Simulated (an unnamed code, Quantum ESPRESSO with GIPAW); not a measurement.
# CaCl2 (Hydrophilite): NMR parameters from first principles

Wanted: NMR shieldings and quadrupolar couplings for each site of CaCl2 (Hydrophilite).

Program: Quantum ESPRESSO with GIPAW 8.0dev (patched build). Level of theory: DFT, PBEsol, plane-wave PAW (pslibrary 1.0.0 recipes), scalar-relativistic, GIPAW; a patched development version of the program. Results are calculated unless marked as measured.

## Step 1: Set-up

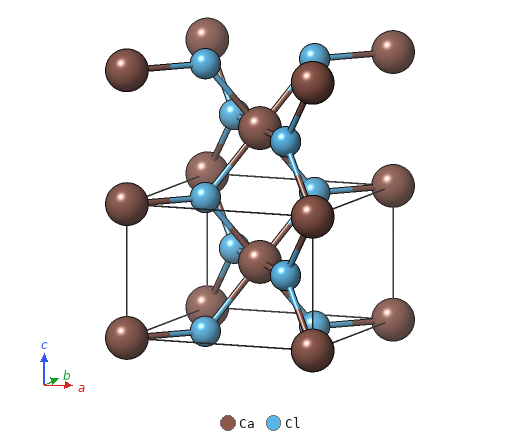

Start, viewed slightly off an axis; calcium brown, chlorine blue. 1×1×2 cells are drawn. Some periodic images of atoms are drawn too.

The cell is an entry of the Crystallography Open Database; it need not be the form that is stable at ambient conditions.

This structure had its atoms relaxed beforehand (DFT, PBEsol, plane-wave PAW (pslibrary 1.0.0 recipes), Quantum ESPRESSO with GIPAW), starting from the database entry, since shieldings follow bond lengths closely.

## Step 2: Self-consistent run

The shielding is a linear response of the occupied states, which this run provides. It is converged far beyond what an energy needs, since the response uses the wavefunctions themselves. No empty states are asked for: the response is solved without them. The mesh has a spacing of 0.38 Å⁻¹ at most. The PAW files were made with ld1.x from the pslibrary 1.0.0 recipes, with GIPAW reconstruction switched on.

scf.in

```
&control
  calculation = 'scf'
  prefix = 'x'
  outdir = './tmp/'
  pseudo_dir = './'
/
&system
  ibrav = 0
  nat = 6
  ntyp = 2
  ecutwfc = 55
  ecutrho = 330
  nbnd = 24
/
&electrons
  conv_thr = 1.0d-10
  mixing_beta = 0.7
  electron_maxstep = 100
/
ATOMIC_SPECIES
  Ca 40.078 Ca.pbesol-spn-kjpaw_psl.1.0.0-gipaw.UPF
  Cl 35.450 Cl.pbesol-n-kjpaw_psl.1.0.0-gipaw.UPF
CELL_PARAMETERS angstrom
  6.24000000 0.00000000 0.00000000
  0.00000000 6.43000000 0.00000000
  0.00000000 0.00000000 4.20000000
ATOMIC_POSITIONS crystal
  Ca 0.50000000 0.50000000 0.50000000
  Ca 0.00000000 0.00000000 0.00000000
  Cl 0.22017106 0.82888582 0.50000000
  Cl 0.77982894 0.17111418 0.50000000
  Cl 0.72017106 0.67111418 0.00000000
  Cl 0.27982894 0.32888582 -0.00000000
K_POINTS automatic
  3 3 4 0 0 0
```

Started as:

```
$ mpirun -np 4 pw.x -nk 4 -in scf.in > scf.out
```

The program printed:

```text
using ibrav=0 with symmetry is DISCOURAGED, use correct ibrav instead

     bravais-lattice index     =            0
     lattice parameter (alat)  =      11.7919  a.u.
     unit-cell volume          =    1137.2121 (a.u.)^3
     number of atoms/cell      =            6
     number of atomic types    =            2
     number of electrons       =        48.00
     number of Kohn-Sham states=           24
     kinetic-energy cutoff     =      55.0000  Ry
     charge density cutoff     =     330.0000  Ry
     scf convergence threshold =      1.0E-10
     mixing beta               =       0.7000
     number of iterations used =            8  plain     mixing
     Exchange-correlation= SLA-PW-PSX-PSC
                           (   1   4  10   8   0   0   0)
[...]
Ca               10.00    40.07800     Ca( 1.00)
     Cl                7.00    35.45000     Cl( 1.00)

      8 Sym. Ops., with inversion, found ( 4 have fractional translation)
[...]
number of k points=    12
[...]
Dense  grid:   114939 G-vectors     FFT dimensions: (  72,  72,  48)

     Smooth grid:    62679 G-vectors     FFT dimensions: (  60,  60,  40)

     Check: negative core charge=   -0.000001

     Initial potential from superposition of free atoms

     starting charge      47.9908, renormalised to      48.0000
     Starting wfcs are   32 randomized atomic wfcs

     Self-consistent Calculation

     iteration #  1     ecut=    55.00 Ry     beta= 0.70
     Davidson diagonalization with overlap
     ethr =  1.00E-02,  avg # of iterations =  2.0

     Threshold (ethr) on eigenvalues was too large:
     Diagonalizing with lowered threshold

     Davidson diagonalization with overlap
     ethr =  4.56E-04,  avg # of iterations =  6.8

     total energy              =    -576.23593685 Ry
     estimated scf accuracy    <       0.14227829 Ry

     iteration #  2     ecut=    55.00 Ry     beta= 0.70
     Davidson diagonalization with overlap
     ethr =  2.96E-04,  avg # of iterations =  5.5

     total energy              =    -576.29281618 Ry
     estimated scf accuracy    <       0.03468613 Ry

     iteration #  3     ecut=    55.00 Ry     beta= 0.70
[...]
total energy              =    -576.29996786 Ry
     estimated scf accuracy    <       0.00237583 Ry

[...]
total energy              =    -576.30352677 Ry
[...]
iteration # 13     ecut=    55.00 Ry     beta= 0.70
     Davidson diagonalization with overlap
     ethr =  7.30E-12,  avg # of iterations =  1.4

     total energy              =    -576.30352677 Ry
     estimated scf accuracy    <          2.2E-09 Ry

     iteration # 14     ecut=    55.00 Ry     beta= 0.70
     Davidson diagonalization with overlap
     ethr =  4.57E-12,  avg # of iterations =  4.9

     End of self-consistent calculation
     [one-electron energies left out]

!    total energy              =    -576.30352677 Ry
     total all-electron energy =     -6405.742495 Ry
     estimated scf accuracy    <          5.0E-12 Ry

     The total energy is the sum of the following terms:
     one-electron contribution =     -99.81667145 Ry
     hartree contribution      =      66.59861380 Ry
     xc contribution           =     -67.04782460 Ry
     ewald contribution        =    -182.69918984 Ry
     one-center paw contrib.   =    -293.33845467 Ry

     convergence has been achieved in  14 iterations
[...]
JOB DONE.
```

It converged in 14 cycles to an estimated accuracy of 5e-12 Ry, on 12 irreducible k-points.

## Step 3: GIPAW: job nmr

A uniform field breaks periodicity, so gipaw.x applies it as a wave of small q and takes the limit. It solves for the first-order states, builds the induced current and gets the field at each nucleus by Biot–Savart; the PAW spheres add what the smooth waves miss near the nuclei. pawproj makes the reconstruction use the PAW data sets' own projectors.

nmr.in

```
&inputgipaw
  job = 'nmr'
  prefix = 'x'
  tmp_dir = './tmp/'
  restart_mode = 'from_scratch'
  verbosity = 'low'
  q_gipaw = 0.01
  spline_ps = .true.
  conv_threshold = 1.0d-11
  use_nmr_macroscopic_shape = .false.
  pawproj(1) = .true.
  pawproj(2) = .true.
/
```

Started as:

```
$ mpirun -np 4 gipaw.x -in nmr.in > nmr.out
```

The program printed:

```text
[banner, memory and clock lines left out]
[a note of our patched build left out]

     Parallelizing q-star over 1 images

     IMPORTANT: XC functional enforced from input :
     Exchange-correlation= PBESOL
                           (   1   4  10   8   0   0   0)
     Any further DFT definition will be discarded
     Please, verify this is what you really want

     Check: negative core charge=   -0.000001
[...]
projs nearly linearly dependent: l=0  n1,n2= 1, 2  s=  0.99168239
[...]
alpha_pv=     76.3754 eV

     spline_ps is .false., expect some extrapolation errors

     q-space interpolation up to    66.00 Rydberg

     GIPAW job: nmr
     NMR macroscopic correction: no
[...]
Computing the magnetic susceptibility     isolve=0    ethr=  0.1000E-10
     Starting from scratch
     k-point #    1 of    12      pool #  1
[...]
End of magnetic susceptibility calculation

     f-sum rule (1st term):
           -51.4395          0.0000          0.0000
             0.0000        -51.4397          0.0000
             0.0000          0.0000        -51.4559

     f-sum rule (2nd term):
            -1.1344          0.0000          0.0000
             0.0000         -1.1338          0.0000
             0.0000          0.0000         -1.1352

     f-sum rule (should be   -52.5732):
           -52.5740          0.0000          0.0000
             0.0000        -52.5735          0.0000
             0.0000          0.0000        -52.5911

[... susceptibilities left out ...]
     Contributions to the NMR chemical shifts: -------------------------------

     Macroscopic shape contribution in ppm:                    0.00
             0.0000          0.0000          0.0000
             0.0000          0.0000          0.0000
             0.0000          0.0000          0.0000

     Core contribution in ppm:

     Atom  1  Ca  pos: (  0.500000  0.515224  0.336538)  core sigma:        1264.01
     Atom  2  Ca  pos: (  0.000000  0.000000  0.000000)  core sigma:        1264.01
     Atom  3  Cl  pos: (  0.220171  0.854124  0.336538)  core sigma:        1049.87
     Atom  4  Cl  pos: (  0.779829  0.176324  0.336538)  core sigma:        1049.87
     Atom  5  Cl  pos: (  0.720171  0.691549  0.000000)  core sigma:        1049.87
     Atom  6  Cl  pos: (  0.279829  0.338900  0.000000)  core sigma:        1049.87

     Bare contribution in ppm:

     Atom  1  Ca  pos: (  0.500000  0.515224  0.336538)  bare sigma:          85.81
[...]
Atom  2  Ca  pos: (  0.000000  0.000000  0.000000)  bare sigma:          85.81
[...]
Atom  3  Cl  pos: (  0.220171  0.854124  0.336538)  bare sigma:          63.30
[...]
Atom  4  Cl  pos: (  0.779829  0.176324  0.336538)  bare sigma:          63.30
[...]
Atom  5  Cl  pos: (  0.720171  0.691549  0.000000)  bare sigma:          63.30
[...]
Atom  6  Cl  pos: (  0.279829  0.338900  0.000000)  bare sigma:          63.30
[...]
Diamagnetic contribution in ppm:

     Atom  1  Ca  pos: (  0.500000  0.515224  0.336538)  dia sigma:          -3.48
[...]
Atom  2  Ca  pos: (  0.000000  0.000000  0.000000)  dia sigma:          -3.48
[...]
Atom  3  Cl  pos: (  0.220171  0.854124  0.336538)  dia sigma:          -7.92
[...]
Atom  4  Cl  pos: (  0.779829  0.176324  0.336538)  dia sigma:          -7.92
[...]
Atom  5  Cl  pos: (  0.720171  0.691549  0.000000)  dia sigma:          -7.92
[...]
Atom  6  Cl  pos: (  0.279829  0.338900  0.000000)  dia sigma:          -7.92
[...]
Paramagnetic contribution in ppm:

     Atom  1  Ca  pos: (  0.500000  0.515224  0.336538)  para sigma:        -596.90
[...]
Atom  2  Ca  pos: (  0.000000  0.000000  0.000000)  para sigma:        -596.90
[...]
Atom  3  Cl  pos: (  0.220171  0.854124  0.336538)  para sigma:        -529.86
[...]
Atom  4  Cl  pos: (  0.779829  0.176324  0.336538)  para sigma:        -529.86
[...]
Atom  5  Cl  pos: (  0.720171  0.691549  0.000000)  para sigma:        -529.86
[...]
Atom  6  Cl  pos: (  0.279829  0.338900  0.000000)  para sigma:        -529.86
[...]
Paramagnetic US occ-occ contribution in ppm:

     Atom  1  Ca  pos: (  0.500000  0.515224  0.336538)  para_oo sigma:          -1.20
[...]
Atom  2  Ca  pos: (  0.000000  0.000000  0.000000)  para_oo sigma:          -1.20
[...]
Atom  3  Cl  pos: (  0.220171  0.854124  0.336538)  para_oo sigma:           1.61
[...]
Atom  4  Cl  pos: (  0.779829  0.176324  0.336538)  para_oo sigma:           1.61
[...]
Atom  5  Cl  pos: (  0.720171  0.691549  0.000000)  para_oo sigma:           1.61
[...]
Atom  6  Cl  pos: (  0.279829  0.338900  0.000000)  para_oo sigma:           1.61
[...]
Paramagnetic US L_R Q_R contribution in ppm:

     Atom  1  Ca  pos: (  0.500000  0.515224  0.336538)  para_lq sigma:         278.31
[...]
Atom  2  Ca  pos: (  0.000000  0.000000  0.000000)  para_lq sigma:         278.31
[...]
Atom  3  Cl  pos: (  0.220171  0.854124  0.336538)  para_lq sigma:         148.21
[...]
Atom  4  Cl  pos: (  0.779829  0.176324  0.336538)  para_lq sigma:         148.21
[...]
Atom  5  Cl  pos: (  0.720171  0.691549  0.000000)  para_lq sigma:         148.21
[...]
Atom  6  Cl  pos: (  0.279829  0.338900  0.000000)  para_lq sigma:         148.21
[...]
Total NMR chemical shifts in ppm: ---------------------------------------
     (adopting the Simpson convention for anisotropy and asymmetry)-----------

     Atom  1  Ca  pos: (  0.500000  0.515224  0.336538)  Total sigma:        1026.56
          1016.7506        -19.3063          0.0000
           -17.6799       1020.2412         -0.0000
            -0.0000         -0.0000       1042.6789

     Ca      1    anisotropy:    -39.95    eta:    0.2105
[...]
Atom  2  Ca  pos: (  0.000000  0.000000  0.000000)  Total sigma:        1026.56
[... its tensor is left out ...]
     Atom  3  Cl  pos: (  0.220171  0.854124  0.336538)  Total sigma:         725.21
           726.1878        -95.1729          0.0000
           -94.0040        726.5876         -0.0000
             0.0000         -0.0000        722.8695

     Cl      3    anisotropy:    143.64    eta:    0.9510
[...]
Atom  4  Cl  pos: (  0.779829  0.176324  0.336538)  Total sigma:         725.21
[... its tensor is left out ...]
     Atom  5  Cl  pos: (  0.720171  0.691549  0.000000)  Total sigma:         725.21
[... its tensor is left out ...]
     Atom  6  Cl  pos: (  0.279829  0.338900  0.000000)  Total sigma:         725.21
[... its tensor is left out ...]
```

The f-sum rule is met to 0.018 of 52.6 (0.03 %). Converged shieldings require that this miss be small, but a small miss does not prove them.

From the symmetric part of each tensor, with principal values σ11 ≤ σ22 ≤ σ33: σ_iso is their mean, the span is σ33 − σ11 and the skew 3(σ_iso − σ22)/span. (gipaw.x prints an anisotropy in another convention.)

| site | atom no. | atoms in cell | σ_iso (ppm) | span (ppm) | skew |
| --- | --- | --- | --- | --- | --- |
| Ca | 1 | 2 | 1027 | 43 | -0.74 |
| Cl | 3 | 4 | 725.2 | 189.2 | 0.04 |

The macroscopic shape term is switched off. For a spherical sample the valence susceptibility of this run would add about 9 ppm to every site, a rough estimate, since the susceptibility converges slowly and lacks part of the PAW terms. Differences within the crystal don't depend on it, but shieldings of different compounds can't be compared to better than a few ppm without it.

In this run the largest span is that of Cl (site symmetry m), with principal values 631.8, 722.9 and 821.0 ppm.

How the isotropic values are made up (ppm). The core part is that of the free atom's core; bare is the current of the smooth valence states; the last two are what the PAW spheres add to the diamagnetic and the paramagnetic current:

| site | core | bare | reconstruction, dia | reconstruction, para |
| --- | --- | --- | --- | --- |
| Ca | 1264.0 | 85.8 | -3.5 | -319.8 |
| Cl | 1049.9 | 63.3 | -7.9 | -380.0 |

## Step 4: Quadrupolar couplings

43Ca and 35Cl have a quadrupole moment, which couples to the field gradient and broadens the lines. The gradient is a property of the ground-state density and needs no response; it is taken from a second code that counts the whole PAW charge. C_Q = eQV_zz/h, with Q = -0.0408 barn for 43Ca, -0.08112 barn for 35Cl.

This step: DFT, PBEsol, plane-wave PAW, default files (PAW set soft_2), scalar-relativistic, field gradients (unnamed code), on the same atoms.

input.yaml

```yaml
crystal:
  lattice:
    - [6.24, 0.0, 0.0]
    - [0.0, 6.43, 0.0]
    - [0.0, 0.0, 4.2]
  atoms:
    - { symbol: Ca, position: [0.5, 0.5, 0.5] }
    - { symbol: Ca, position: [0.0, 0.0, 0.0] }
    - { symbol: Cl, position: [0.2201710635, 0.8288858199, 0.5] }
    - { symbol: Cl, position: [0.7798289365, 0.1711141801, 0.5] }
    - { symbol: Cl, position: [0.7201710635, 0.6711141801, 0.0] }
    - { symbol: Cl, position: [0.2798289365, 0.3288858199, 0.0] }
kpoints:
  mp_grid: { grid: [3, 3, 4] }
scf:
  occupations: { method: fixed }
hamiltonian:
  xc: pbesol
  pseudopotentials: { kind: paw, frozen_core: stored }
output:
  forces: false
  stress: false
  efg: { quadrupole_moments_barn: { Ca: -0.0408, Cl: -0.08112 } }
```

Started as:

```
$ dft run input.yaml --threads 4 --pin off --max-ram 8192MiB --backend cpu --events-out ev --progress --plain --runs-dir out
```

The program printed:

```text
[... set-up, SCF cycles and energies left out ...]
--- PAW observables at the nuclei: V_zz in 10²¹ V/m², potentials from the cell's mean, atoms counted from 1 ---
  atom   1  Ca V_zz =    -0.883536   η = 0.8908   by run symmetry: allowed   C_q = +0.8716 MHz
  atom   2  Ca V_zz =    -0.883536   η = 0.8908   by run symmetry: allowed   C_q = +0.8716 MHz
  atom   3  Cl V_zz =    -5.100285   η = 0.3994   by run symmetry: allowed   C_q = +10.0041 MHz
  atom   4  Cl V_zz =    -5.100285   η = 0.3994   by run symmetry: allowed   C_q = +10.0041 MHz
  atom   5  Cl V_zz =    -5.100285   η = 0.3994   by run symmetry: allowed   C_q = +10.0041 MHz
  atom   6  Cl V_zz =    -5.100285   η = 0.3994   by run symmetry: allowed   C_q = +10.0041 MHz
[the lines on potentials at the nuclei are left out]
```

Wall time 1.5 s (4 threads); peak memory 0.37 GiB; 4.9 s of CPU time.

Among nuclei of half-integer spin the second-order effect is largest for 35Cl on Cl (spin 3/2, C_Q 10.00 MHz): at 9.4 T it moves the centre of gravity of the MAS line by -1710 ppm from δ_iso, and by a quarter of that at twice the field, by δ_Q = −(3/40)(C_Q/ν0)²(1 + η²/3)[I(I+1) − 3/4]/[I²(2I−1)²] × 10⁶ ppm with ν0 = 39.3 MHz. A line so broad is out of reach of MAS and is recorded static.

## Step 5: From shieldings to shifts

A shielding is counted from the bare nucleus and a shift from a reference compound, with the opposite sign. A fitted line does better than one reference, as its slope takes up part of the functional's error.

Reference lines, from the same functional and files: 43Ca: δ = (1119 − σ) / 1.205, zero at aqueous Ca2+, fitted to 4 measured values, from CaCrO4, Ca(OH)2, CaSO4·2H2O and CaO, with a scatter of 3.1 ppm r.m.s. (this compound left out), with σ taken with the shape term of a sphere (8.6 ppm here). Kinds of site that fitted badly were split off after the misses were seen, so the scatter is that of the points kept.

Covalently bonded atoms count as neighbours within 1.18 times the sum of their radii. Otherwise a cation's neighbours lie within 1.2 times its shortest bond (1.3 for large cations, each anion's radius taken off where they differ), and an anion's are the cations that count it.

| site | atom no. | atoms in cell | surroundings | bonds (Å) | δ_iso (ppm) | C_Q (MHz) | η_Q |
| --- | --- | --- | --- | --- | --- | --- | --- |
| Ca | 1 | 2 | CaCl6 | 2.741 | 70 | 0.87 | 0.89 |
| Cl | 3 | 4 | bound to Ca3 | 2.741 | - | 10.00 | 0.40 |

Simulated spectrum, 43Ca fast MAS, 18.8 T (53.9 MHz), central transition to second order, lines broadened by 3 ppm; rigid lattice, with dipolar and J couplings and satellite transitions left out: a single narrow line at 69 ppm.

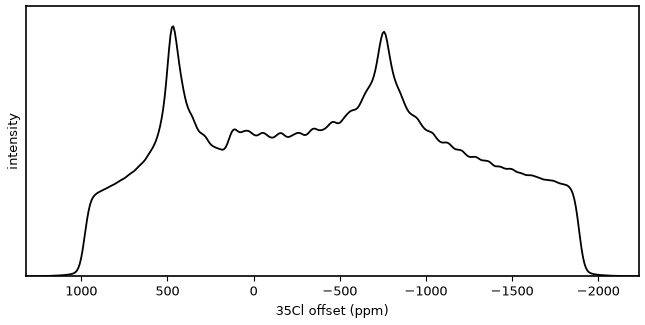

Simulated spectrum: 35Cl static powder, 18.8 T (78.5 MHz), central transition to second order, lines broadened by 57 ppm; the axis counts ppm from the isotropic position of Cl, as −Δσ; rigid lattice, with dipolar and J couplings and satellite transitions left out. Most prominent maxima (ppm: height): 466: 1.00, -757: 0.98.

## Step 6: What the settings change

Each row names what was changed: another mesh tests the sampling of the zone; another functional shows how far the paramagnetic term hangs on the exchange-correlation form; another cutoff tests the basis.

Changes of σ_iso (ppm) against the run above (PBEsol, cutoffs 55 and 330 Ry, mesh 3×3×4). A run is marked as doubtful where the f-sum miss passes 0.015 electrons, or that much for each three atoms in larger cells (with Tl, Pb, Hg, Bi or Sn a third of that, or a mesh spacing over 0.26 Å⁻¹), or where the susceptibility is unphysically large.

| run | f-sum miss | Ca | Cl |
| --- | --- | --- | --- |
| mesh 4×4×6 | 0.0013 | +0.7 | +2.5 |
| LDA | 0.021 | -24.3 | -35.9 |
| cutoffs 40 and 280 Ry (coarse on purpose) | 0.016 | -12.2 | +0.2 |
| mesh 2×2×3 (marked) | 0.098 | -6.8 | -19.4 |
| Wu-Cohen | 0.017 | +1.0 | +1.4 |

The largest move is -35.9 ppm, on Cl, from LDA.

## Step 7: Results

```yaml
43ca_shift: 70 ppm
43ca_size_of_c_q: 0.87 MHz
35cl_shielding_without_shape_term: 725.2 ppm
35cl_size_of_c_q: 10.00 MHz
```

What this shows: 43Ca has one site (CaCl6), with isotropic shift 70 ppm and C_Q 0.87 MHz. Going to mesh 4×4×6 changes no isotropic shielding by more than 2.5 ppm, a first measure of the error left in that respect. A higher cutoff was not carried through on these files. The run with cutoffs 40 and 280 Ry is off by 12 ppm on Ca. The largest change with the functional is 35.9 ppm in absolute shielding; part of that drops out once each functional has its own reference line. This build of gipaw.x prints that it is not audited and that its numbers are no references by themselves. It also reports spline_ps as false although the input sets it; why was not traced. The field gradients use PAW files made for PBE.

[Banner, clock, file and message-heading lines were taken out of the pw.x and gipaw.x logs.]

[Logs are printed without paths, hosts, clocks, repeated set-up lines and the standing remarks that a program may print on its own settings, such as how far it seeks lower states.]

[Hosts, paths, dates, database ids (printed as entryN), source tags and the programs' standing remarks are cut or masked in the printed files.]

[Where no reference line passes its bar on scatter, no shift is given, so a measured shift of this compound may stand uncompared.]
